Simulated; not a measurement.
# CH₇GaSSi: a spread of methods and bases, part 2 of 2

Gaussian basis; the settings change from run to run.

### 7 BLYP/def2-mTZVPP

This run has density fitting with cc-pVTZ-jkfit, a grid of angular degree 47, D3(BJ) dispersion.

in.yaml

```yaml
crystal:
  periodic: [false, false, false]
  atoms:
    - {symbol: C, position_ang: [-0.815458, 1.634208, 0.105870]}
    - {symbol: Si, position_ang: [0.367246, 0.340171, -0.542475]}
    - {symbol: S, position_ang: [1.580802, -0.512278, 1.120673]}
    - {symbol: Ga, position_ang: [0.058885, -1.989023, -0.677837]}
    - {symbol: H, position_ang: [-1.529034, 1.193536, 0.804788]}
    - {symbol: H, position_ang: [-1.380395, 2.065458, -0.725053]}
    - {symbol: H, position_ang: [-0.276038, 2.438501, 0.610638]}
    - {symbol: H, position_ang: [1.418805, 0.966605, -1.389492]}
    - {symbol: H, position_ang: [0.530091, -0.667617, 1.944566]}
    - {symbol: H, position_ang: [1.055590, -2.842610, -1.529322]}
    - {symbol: H, position_ang: [-1.010503, -2.626961, 0.277664]}
basis:
  gaussian: {orbitals: def2-mTZVPP, fitting: {mean_field: cc-pVTZ-jkfit}, final_grid: {core_spheres: 20, valence_spheres: 16, degree: 47}}
hamiltonian: {xc: {name: BLYP}, dispersion: d3bj}
output: {forces: true}
```

Started as:

```
> dft run in.yaml --threads 4 --pin off --events-out ev --progress --plain --max-ram 10444MiB
```

Output (excerpt; [...] marks lines left out):

```text
Functional definition: BLYP
  name "BLYP"
  cite "Becke, Phys. Rev. A 38, 3098 (1988) doi:10.1103/PhysRevA.38.3098"
  cite "Lee, Yang & Parr, Phys. Rev. B 37, 785 (1988) doi:10.1103/PhysRevB.37.785"
[...]
738 factors; integrals over basis functions are off by at most 2.6e-1 eV
[...]
mean field -72244.15411014 eV, -2654.9236947014 hartree, gradient 6.0e-5 eV, S^2 0.000000; 0 other end points of the search recorded, 0 dependent functions left out
[...]
reference -72244.15450409 eV, -2654.9237091786 hartree; 37, 37 occupied and 107, 107 virtual orbitals, 738 factors
Total energy: -72244.77781644 eV, -2654.9466154851 hartree
Atom 0 at    -0.815458     1.634208     0.105870 Å, force    -0.091291     0.104743     0.056546 eV/Å
Atom 1 at     0.367246     0.340171    -0.542475 Å, force    -0.006896     0.057746    -0.536964 eV/Å
Atom 2 at     1.580802    -0.512278     1.120673 Å, force     0.646065    -0.054431     0.299200 eV/Å
Atom 3 at     0.058885    -1.989023    -0.677837 Å, force    -0.164055    -0.202193    -0.159568 eV/Å
Atom 4 at    -1.529034     1.193536     0.804788 Å, force    -0.141732    -0.065299     0.136630 eV/Å
Atom 5 at    -1.380395     2.065458    -0.725053 Å, force    -0.130893     0.104716    -0.146748 eV/Å
Atom 6 at    -0.276038     2.438501     0.610638 Å, force     0.081185     0.173157     0.109596 eV/Å
Atom 7 at     1.418805     0.966605    -1.389492 Å, force     0.046631     0.039485    -0.020728 eV/Å
Atom 8 at     0.530091    -0.667617     1.944566 Å, force    -0.254606    -0.039873     0.248193 eV/Å
Atom 9 at     1.055590    -2.842610    -1.529322 Å, force     0.072849    -0.067211    -0.048073 eV/Å
Atom 10 at    -1.010503    -2.626961     0.277664 Å, force    -0.057258    -0.050840     0.061916 eV/Å
Dipole moment:    -0.269525     0.364395     0.050471 e Å
```

It took 1.8 s on 4 threads of Arm Neoverse V2, shared host.

Largest force 0.714 eV/Å, dipole 2.19 D.

### 8 r2SCAN50/STO-3G

Edit in.yaml of step 7 so:

```diff
@@ -15,4 +15,3 @@
 basis:
-  gaussian: {orbitals: def2-mTZVPP, fitting: {mean_field: cc-pVTZ-jkfit}, final_grid: {core_spheres: 20, valence_spheres: 16, degree: 47}}
-hamiltonian: {xc: {name: BLYP}, dispersion: d3bj}
-output: {forces: true}
+  gaussian: {orbitals: STO-3G}
+hamiltonian: {xc: {name: r2SCAN50}}
```

The command is unchanged.

Output (excerpt; [...] marks lines left out):

```text
Functional definition: r2SCAN50
  name "r2SCAN50"
  cite "Bursch, Neugebauer, Ehlert & Grimme, J. Chem. Phys. 156, 134105 (2022) doi:10.1063/5.0086040"
  cite "Furness, Kaplan, Ning, Perdew & Sun, J. Phys. Chem. Lett. 11, 8208 (2020) doi:10.1021/acs.jpclett.0c02405"
  cite "Furness, Kaplan, Ning, Perdew & Sun, J. Phys. Chem. Lett. 11, 9248 (2020) doi:10.1021/acs.jpclett.0c03077"
  parent r2scan
[...]
540 factors; integrals over basis functions are off by at most 6.9e-5 eV
[...]
mean field -71405.03670128 eV, -2624.0866986997 hartree, gradient 1.5e-5 eV, S^2 0.000000; 4 other end points of the search recorded, 0 dependent functions left out
reference -71405.03670555 eV, -2624.0866988569 hartree; 37, 37 occupied and 11, 11 virtual orbitals, 540 factors
Total energy: -71405.03670555 eV, -2624.0866988569 hartree
```

Wall time 2.2 s (4 threads of Arm Neoverse V2, shared host).

### 9 B3LYP/def2-mTZVPP

This run has charge +1, multiplicity 2, D4 dispersion.

Edit in.yaml of step 8 so:

```diff
@@ -15,3 +15,5 @@
 basis:
-  gaussian: {orbitals: STO-3G}
-hamiltonian: {xc: {name: r2SCAN50}}
+  gaussian: {orbitals: def2-mTZVPP}
+total_charge: 1
+magnetization: {spin_polarized: true, initial_magnetization: 1}
+hamiltonian: {xc: {name: B3LYP}, dispersion: d4}
```

The command is unchanged.

Output (excerpt; [...] marks lines left out):

```text
Functional definition: B3LYP
  name "B3LYP"
  cite "Stephens, Devlin, Chabalowski & Frisch, J. Phys. Chem. 98, 11623 (1994) doi:10.1021/j100096a001"
  cite "Becke, Phys. Rev. A 38, 3098 (1988) doi:10.1103/PhysRevA.38.3098"
  cite "Lee, Yang & Parr, Phys. Rev. B 37, 785 (1988) doi:10.1103/PhysRevB.37.785"
  cite "Vosko, Wilk & Nusair, Can. J. Phys. 58, 1200 (1980) doi:10.1139/p80-159"
[...]
1340 factors; integrals over basis functions are off by at most 8.7e-4 eV
[...]
mean field -72237.52629763 eV, -2654.6801270840 hartree, gradient 2.6e-5 eV, S^2 0.754557; 0 other end points of the search recorded, 0 dependent functions left out
reference -72237.52658918 eV, -2654.6801377981 hartree; 37, 36 occupied and 107, 108 virtual orbitals, 1340 factors
Total energy: -72237.95411011 eV, -2654.6958489025 hartree
```

Wall time 3.2 s (4 threads of Arm Neoverse V2, shared host); peak memory 0.56 GiB.

⟨S²⟩ 0.755.

### 10 revPBE0/pcseg-2

Options: unrestricted orbitals, a grid of angular degree 23, high accuracy.

Edit in.yaml of step 9 so:

```diff
@@ -15,5 +15,6 @@
 basis:
-  gaussian: {orbitals: def2-mTZVPP}
-total_charge: 1
-magnetization: {spin_polarized: true, initial_magnetization: 1}
-hamiltonian: {xc: {name: B3LYP}, dispersion: d4}
+  gaussian: {orbitals: pcseg-2, final_grid: {core_spheres: 8, valence_spheres: 7, degree: 23}}
+magnetization: {spin_polarized: true, initial_magnetization: 0}
+hamiltonian: {xc: {name: revPBE0}}
+accuracy: high
+output: {forces: true}
```

Launched as before.

Output (excerpt; [...] marks lines left out):

```text
Functional definition: revPBE0
  name "revPBE0"
  cite "Zhang & Yang, Phys. Rev. Lett. 80, 890 (1998) doi:10.1103/PhysRevLett.80.890"
  cite "Adamo & Barone, J. Chem. Phys. 110, 6158 (1999) doi:10.1063/1.478522"
  cite "Perdew, Burke & Ernzerhof, Phys. Rev. Lett. 77, 3865 (1996) doi:10.1103/PhysRevLett.77.3865"
[...]
4297 factors; integrals over basis functions are off by at most 3.6e-8 eV
[...]
mean field -72237.83525463 eV, -2654.6914810442 hartree, gradient 5.8e-8 eV, S^2 0.000000; 0 other end points of the search recorded, 0 dependent functions left out
[...]
reference -72237.83525940 eV, -2654.6914812195 hartree; 37, 37 occupied and 202, 202 virtual orbitals, 4297 factors
Total energy: -72237.83525940 eV, -2654.6914812195 hartree
Atom 0 at    -0.815458     1.634208     0.105870 Å, force    -0.084483     0.091130     0.031319 eV/Å
Atom 1 at     0.367246     0.340171    -0.542475 Å, force     0.057513     0.023145    -0.075764 eV/Å
Atom 2 at     1.580802    -0.512278     1.120673 Å, force     0.077751    -0.007954     0.114464 eV/Å
Atom 3 at     0.058885    -1.989023    -0.677837 Å, force    -0.033947    -0.137446    -0.051411 eV/Å
Atom 4 at    -1.529034     1.193536     0.804788 Å, force    -0.000235     0.018687    -0.005327 eV/Å
Atom 5 at    -1.380395     2.065458    -0.725053 Å, force    -0.004023     0.003203     0.009633 eV/Å
Atom 6 at    -0.276038     2.438501     0.610638 Å, force    -0.014305     0.004935    -0.002085 eV/Å
Atom 7 at     1.418805     0.966605    -1.389492 Å, force     0.001955     0.011318    -0.019714 eV/Å
Atom 8 at     0.530091    -0.667617     1.944566 Å, force     0.013218    -0.001471     0.009319 eV/Å
Atom 9 at     1.055590    -2.842610    -1.529322 Å, force    -0.012134    -0.001612    -0.001123 eV/Å
Atom 10 at    -1.010503    -2.626961     0.277664 Å, force    -0.001309    -0.003934    -0.009312 eV/Å
Dipole moment:    -0.309008     0.366348     0.026029 e Å
```

Wall time 19 s (4 threads of Arm Neoverse V2, shared host); peak memory 2 GiB.

Largest force 0.151 eV/Å, dipole 2.31 D, ⟨S²⟩ 0.000.

### 11 All runs side by side

```
               level  charge  multiplicity  geometry  functions  energy (eV)   time
    B97/x2c-TZVPPall       0             1   relaxed        261   -72802.503  6.5 s
    BHLYP/def2-TZVPP       0             3   relaxed        261   -72238.505  8.5 s
CAM-B3LYP/def2-TZVPP      -1             2   relaxed        261   -72246.135   18 s
      B97M-V/cc-pVDZ      -1             2    shaken        112   -72226.589   14 s
  PBEsol/aug-pcseg-2       0             1    shaken        366   -72146.661   39 s
    BLYP/def2-mTZVPP       0             1   relaxed        144   -72244.778  1.8 s
     r2SCAN50/STO-3G       0             1   relaxed         48   -71405.037  2.2 s
   B3LYP/def2-mTZVPP       1             2   relaxed        144   -72237.954  3.2 s
     revPBE0/pcseg-2       0             1   relaxed        239   -72237.835   19 s
```

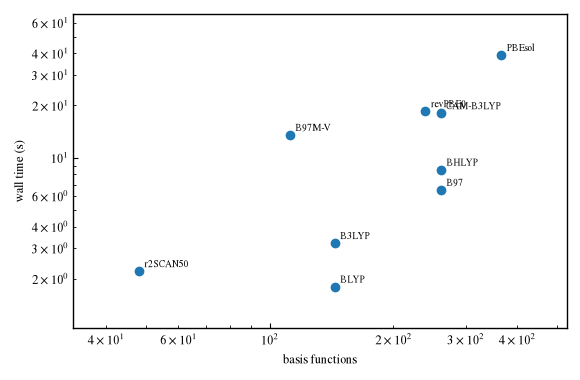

Wall time against the number of basis functions (shared host).

### 12 Outcome

What follows sums up all 2 parts.

| quantity | value |
| --- | --- |
| runs | 9 |
| quickest | BLYP/def2-mTZVPP, 1.8 s |
| slowest | PBEsol/aug-pcseg-2, 39 s |
| spread of total energies, same state and geometry | 1397.5 eV |
| dipole, same state and geometry | 2.19 to 2.31 D |

**Reading.** Run time spans a factor of 22, from BLYP/def2-mTZVPP to PBEsol/aug-pcseg-2. The jobs differ in tasks and options as well as level. Total energies at one charge and spin differ by 1397 eV between levels, so only differences within one level mean anything. Some of these runs are scalar-relativistic and others not, which shifts the totals of all-electron atoms past neon by several eV an atom and more; core potentials, where a basis has them, take the core out of the total altogether. At the PBE0-D4/def2-TZVP geometry and in the same state, the sound runs without point charges leave forces up to 0.71 eV/Å (BLYP/def2-mTZVPP), against 16.0 eV/Å where the atoms were moved.
